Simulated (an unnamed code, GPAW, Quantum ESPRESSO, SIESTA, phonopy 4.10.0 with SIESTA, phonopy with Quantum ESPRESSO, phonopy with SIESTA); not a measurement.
# Ruthenium (P6_3/mmc): bases and programs for finite displacements, part 2 of 2

Aim: the phonons of Ruthenium (P6_3/mmc) from the forces of several programs and bases.

Quantum ESPRESSO 7.5; DFT LDA, scalar-relativistic, plane waves, JTH PAW pseudopotentials (first level; the others are named where they enter).

So far, highest frequency (cm⁻¹): step 5 (force constants by phonopy, Quantum ESPRESSO LDA (own cell)) 267.

### 9. Forces on displaced supercells, SIESTA LDA DZP (own cell)

Level of this step: DFT LDA, numerical atomic orbitals (DZP), PseudoDojo norm-conserving pseudopotentials converted to PSML (SIESTA).

The input, forces.py:

```python
import os
import numpy as np
from ase.io import read, write
from ase.units import Rydberg
from ase.calculators.siesta import Siesta
from ase.calculators.siesta.parameters import Species
from glob import glob

def calculator(label):
    return Siesta(label='siesta', directory=label, command='mpirun -n 4 siesta < PREFIX.fdf > PREFIX.out', xc='PW92', basis_set='DZP',
                  energy_shift=0.005 * Rydberg, mesh_cutoff=800 * Rydberg, spin='non-polarized', pseudo_path=os.path.abspath('pseudo'), symlink_pseudos=True,
                  species=[Species(symbol=e, basis_set='DZP', pseudopotential=e + '.psml') for e in ['Ru']],
                  fdf_arguments={'kgrid.MonkhorstPack': ['8 0 0 0.0', '0 8 0 0.0', '0 0 4 0.0'], 'SCF.DM.Tolerance': 1e-6, 'MaxSCFIterations': 200, 'SCF.MustConverge': True,
                                 'ElectronicTemperature': '0.1 eV', 'SCF.Mixer.Weight': 0.2, 'SCF.Mixer.History': 8, 'Diag.ParallelOverK': True,
                                 'Grid.CellSampling': ['0.5 0.5 0.0', '0.5 0.0 0.5', '0.0 0.5 0.5']})

forces = []
for name in sorted(glob('POSCAR-*')):
    atoms = read(name, format='vasp')
    atoms.calc = calculator(name.replace('POSCAR', 'disp'))
    forces.append(atoms.get_forces())
    print(name, 'energy', round(atoms.get_potential_energy(), 6), 'eV  largest force', round(float(abs(forces[-1]).max()), 5), 'eV/A', flush=True)
np.save('forces.npy', np.array(forces))
```

The input, POSCAR:

```
Ru
 1.0000000000000000
     2.6836340970773445    0.0000000000000000    0.0000000000000000
    -1.3418170235386724    2.3240953169648511    0.0000000000000000
     0.0000000000000000    0.0000000000000000    4.2469225000000002
 Ru 
   2
Direct
  0.3333333333333333  0.6666666666666666  0.2500000000000000
  0.6666666666666666  0.3333333333333333  0.7500000000000000
```

The input, displace.py:

```python
import phonopy
from phonopy.interface.calculator import read_crystal_structure, write_supercells_with_displacements

cell, info = read_crystal_structure('POSCAR', interface_mode='vasp')
ph = phonopy.Phonopy(cell, supercell_matrix=[2, 2, 2], primitive_matrix='P')
ph.generate_displacements(distance=0.02)
write_supercells_with_displacements('vasp', ph.supercell, ph.supercells_with_displacements)
ph.save('phonopy_disp.yaml')
print(len(ph.supercells_with_displacements), 'displaced supercells of', len(ph.supercell), 'atoms')
```

The run is started by

```
$ python displace.py
$ python forces.py
```

Log:

```text
POSCAR-001 energy -44021.383788 eV  largest force 0.27835 eV/A
```

Worked out from the results:

- net force left over, by displaced cell: 2.50e-4 eV/Å

The largest force component is 0.28 eV/Å.

### 10. From forces to phonons, SIESTA LDA DZP (own cell)

The input, phonons.py:

```python
import numpy as np
import phonopy

ph = phonopy.load('phonopy_disp.yaml', produce_fc=False, is_nac=False)
f = np.load('forces.npy')
ph.forces = f - f.mean(axis=1, keepdims=True)
ph.produce_force_constants()
ph.symmetrize_force_constants()
ph.run_mesh([2, 2, 2], is_gamma_center=True)
for q, w, x in zip(ph.mesh.qpoints, ph.mesh.weights, ph.mesh.frequencies):
    print('q', np.round(q, 4), 'weight', w, 'THz', np.round(x, 3))
ph.run_mesh([15, 15, 15], is_gamma_center=True)
ph.run_thermal_properties(temperatures=[100, 300], cutoff_frequency=0.05)
for t, F, S, C in zip(*ph.thermal_properties.thermal_properties):
    print(f'T {t:.0f} K  F {F:.3f} kJ/mol  S {S:.3f} J/K/mol  Cv {C:.3f} J/K/mol')
```

The run is started by

```
$ python phonons.py
```

Log:

```text
q [0. 0. 0.] weight 1 THz [-0.    -0.     0.     6.063  6.063  8.733]
q [-0.5  0.   0. ] weight 3 THz [4.314 5.524 6.111 6.803 7.21  7.569]
q [ 0.   0.  -0.5] weight 1 THz [4.242 4.242 4.242 4.242 6.937 6.937]
q [-0.5  0.  -0.5] weight 3 THz [5.155 5.155 5.771 5.771 8.595 8.595]
T 100 K  F 6.794 kJ/mol  S 13.605 J/K/mol  Cv 26.345 J/K/mol
T 300 K  F -0.555 kJ/mol  S 55.743 J/K/mol  Cv 46.019 J/K/mol
```

Worked out from the results:

| Item | Value |
| --- | --- |
| highest optical zone-centre mode (no LO-TO term) | 291.3 cm⁻¹ |
| lowest optical zone-centre mode | 202.2 cm⁻¹ |
| lowest mode on the q mesh (acoustic ones at the zone centre apart) | 141.5 cm⁻¹ |

No LO-TO term; unit eigenvectors of the mass-weighted matrix. Modes at Γ:

| mode | frequency (cm⁻¹) |
| --- | --- |
| 1 | 0.0 |
| 2 | 0.0 |
| 3 | 0.0 |
| 4 | 202.2 |
| 5 | 202.2 |
| 6 | 291.3 |

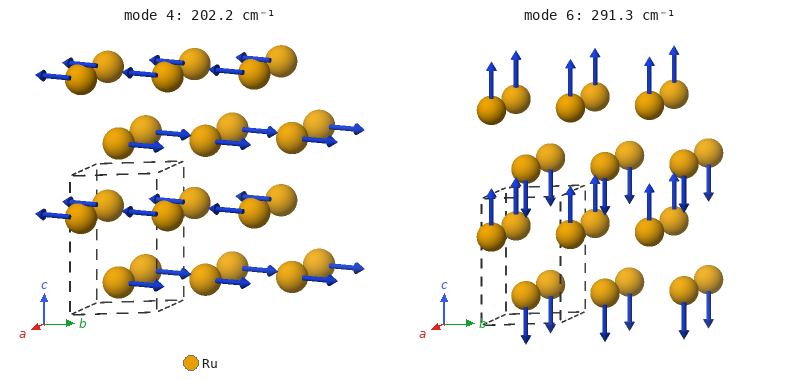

Displacement patterns of modes 4 and 6 at Γ; arrows are exaggerated. 2×3×2 cells are drawn.

Frequencies (cm⁻¹) at each irreducible wavevector; negative means imaginary. Frequencies by wavevector:

| q (fractions) | star | mode 1 | mode 2 | mode 3 | mode 4 | mode 5 | mode 6 |
| --- | --- | --- | --- | --- | --- | --- | --- |
| 0 0 0 | 1 | 0 | 0 | 0 | 202.2 | 202.2 | 291.3 |
| -0.5 0 0 | 3 | 143.9 | 184.3 | 203.9 | 226.9 | 240.5 | 252.5 |
| 0 0 -0.5 | 1 | 141.5 | 141.5 | 141.5 | 141.5 | 231.4 | 231.4 |
| -0.5 0 -0.5 | 3 | 171.9 | 171.9 | 192.5 | 192.5 | 286.7 | 286.7 |

Phonopy, no LO-TO term. Phonon branches along the path, in cm⁻¹:

| point | branch 1 | branch 2 | branch 3 | branch 4 | branch 5 | branch 6 |
| --- | --- | --- | --- | --- | --- | --- |
| Γ | 0 | 0 | 0 | 202 | 202 | 291 |
| M | 144 | 184 | 204 | 227 | 240 | 252 |
| K | 193 | 193 | 195 | 228 | 228 | 256 |
| Γ | 0 | 0 | 0 | 202 | 202 | 291 |
| A | 142 | 142 | 142 | 142 | 231 | 231 |
| L | 172 | 172 | 192 | 192 | 287 | 287 |
| H | 155 | 155 | 232 | 232 | 279 | 279 |
| A | 142 | 142 | 142 | 142 | 231 | 231 |
| jump to L | 172 | 172 | 192 | 192 | 287 | 287 |
| M | 144 | 184 | 204 | 227 | 240 | 252 |
| jump to H | 155 | 155 | 232 | 232 | 279 | 279 |
| K | 193 | 193 | 195 | 228 | 228 | 256 |

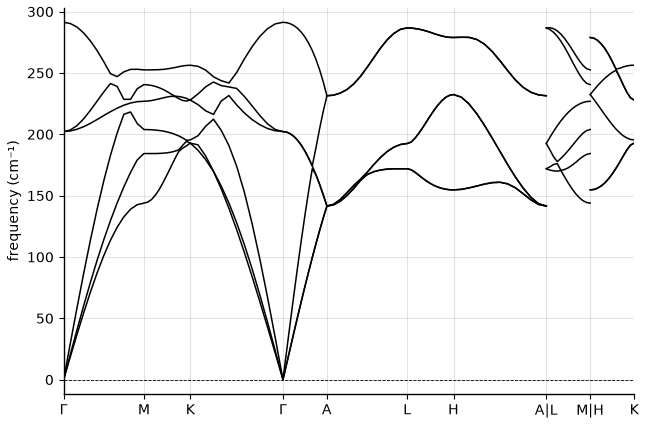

Phonon branches along the path.

The highest mode goes from 267 cm⁻¹ in the first level to 291 cm⁻¹, in a cell 1.2 % larger.

### 11. The two compared: Quantum ESPRESSO LDA JTH PAW 40 (own cell) and SIESTA LDA DZP (own cell)

Modes are matched by rank at each shared wavevector, so modes of unlike symmetry can be paired where their order differs.

Numbers from this step:

```
root-mean-square difference             : 12.93 cm⁻¹
largest difference                      : 27.57 cm⁻¹
root-mean-square difference on the path : 12.8 cm⁻¹
largest difference on the path          : 27.6 cm⁻¹
```

The 12 of 21 modes that differ most. Frequencies side by side:

| q (reciprocal lattice) | mode | Quantum ESPRESSO LDA JTH PAW 40 (own cell) (cm⁻¹) | SIESTA LDA DZP (own cell) (cm⁻¹) |
| --- | --- | --- | --- |
| 0 0 0 | 6 | 267.1 | 291.3 |
| -0.5 0 0 | 2 | 182 | 184.3 |
| -0.5 0 0 | 3 | 187.7 | 203.9 |
| -0.5 0 0 | 4 | 218.4 | 226.9 |
| -0.5 0 0 | 5 | 220.8 | 240.5 |
| -0.5 0 0 | 6 | 224.9 | 252.5 |
| 0 0 -0.5 | 5 | 222.9 | 231.4 |
| 0 0 -0.5 | 6 | 222.9 | 231.4 |
| -0.5 0 -0.5 | 1 | 166.5 | 171.9 |
| -0.5 0 -0.5 | 2 | 166.5 | 171.9 |
| -0.5 0 -0.5 | 5 | 262.2 | 286.7 |
| -0.5 0 -0.5 | 6 | 262.2 | 286.7 |

Lines: Quantum ESPRESSO LDA JTH PAW 40 (own cell). The phonon branches at the labelled points (cm⁻¹):

| point | branch 1 | branch 2 | branch 3 | branch 4 | branch 5 | branch 6 |
| --- | --- | --- | --- | --- | --- | --- |
| Γ | 0 | 0 | 0 | 204 | 204 | 267 |
| M | 144 | 182 | 188 | 218 | 221 | 225 |
| K | 182 | 184 | 184 | 211 | 211 | 237 |
| Γ | 0 | 0 | 0 | 204 | 204 | 267 |
| A | 144 | 144 | 144 | 144 | 223 | 223 |
| L | 166 | 166 | 190 | 190 | 262 | 262 |
| H | 155 | 155 | 216 | 216 | 259 | 259 |
| A | 144 | 144 | 144 | 144 | 223 | 223 |
| L | 166 | 166 | 190 | 190 | 262 | 262 |
| M | 144 | 182 | 188 | 218 | 221 | 225 |
| H | 155 | 155 | 216 | 216 | 259 | 259 |
| K | 182 | 184 | 184 | 211 | 211 | 237 |

The same for SIESTA LDA DZP (own cell):

(Unchanged from step 10.)

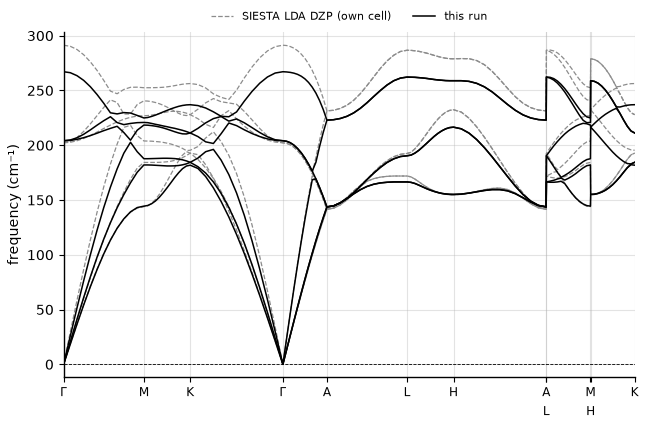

Phonon branches along the path; dashed: SIESTA LDA DZP (own cell).

Differences on the mesh leave out the acoustic modes at Γ and count each listed wavevector once.

The largest difference on the solved modes is 27.6 cm⁻¹, 10 % of the first level's highest frequency, between 225 and 252 cm⁻¹ as paired by rank.

### 12. All levels side by side

Results are set side by side.

No LO-TO term in any row. Ladder, by row:

| level | volume (Å³/atom) | highest (cm⁻¹) | mean of the real modes (cm⁻¹) | deepest imaginary point, path included (cm⁻¹; 0: none) | zero-point energy (eV/cell) | supercell |
| --- | --- | --- | --- | --- | --- | --- |
| Quantum ESPRESSO LDA JTH PAW 40 (own cell) | 13.08 | 267.1 | 190.8 | 0 | 0.07096 | 2x2x2 |
| SIESTA LDA DZP (own cell) | 13.24 | 291.3 | 200.5 | 0 | 0.07458 | 2x2x2 |

The highest mode spans 267.1 to 291.3 cm⁻¹ over the rows.

### 13. Summary of results

```json
{"space group after relaxation": "P6_3/mmc", "highest optical zone-centre mode (no LO-TO term) (first level)": "267.1 cm⁻¹", "lowest mode on the q mesh (acoustic ones at the zone centre apart) (first level)": "143.7 cm⁻¹", "highest frequency, Quantum ESPRESSO LDA JTH PAW 40 (own cell)": "267.1 cm⁻¹", "highest frequency, SIESTA LDA DZP (own cell)": "291.3 cm⁻¹"}
```

What this shows: Each in its own relaxed cell, SIESTA LDA DZP misses Quantum ESPRESSO LDA JTH PAW 40 by 4.8 % of its highest frequency (root mean square). With Quantum ESPRESSO LDA, Ruthenium is stable on the wavevectors solved, and its spectrum reaches 267 cm⁻¹. Where modes are paired by rank, a crossing of modes can hide larger changes than these shares show. No phonons were obtained from GPAW LDA. These are harmonic frequencies at zero temperature: anharmonic shifts and linewidths and thermal expansion are left out. In a metal the frequencies hang on the k mesh and the smearing, most of all near Kohn anomalies. The unnamed code's run uses PAW files made for PBE under another functional. The q mesh stands for a supercell only 5.3 Å across, so branches between the solved wavevectors are rough. The electrons are smeared by 0.1 eV in the forces, which acts like an electron temperature; in a metal or semimetal, modes can move by several per cent with it and with the k mesh.

[Host names and launcher messages were left out of these logs when they were recorded.]

[Logs are printed without paths, hosts, clocks, repeated set-up lines and the standing remarks that a program may print on its own settings, such as how far it seeks lower states.]

[Hosts, paths, dates, database ids (printed as entryN), source tags and the programs' standing remarks are cut or masked in the printed files.]
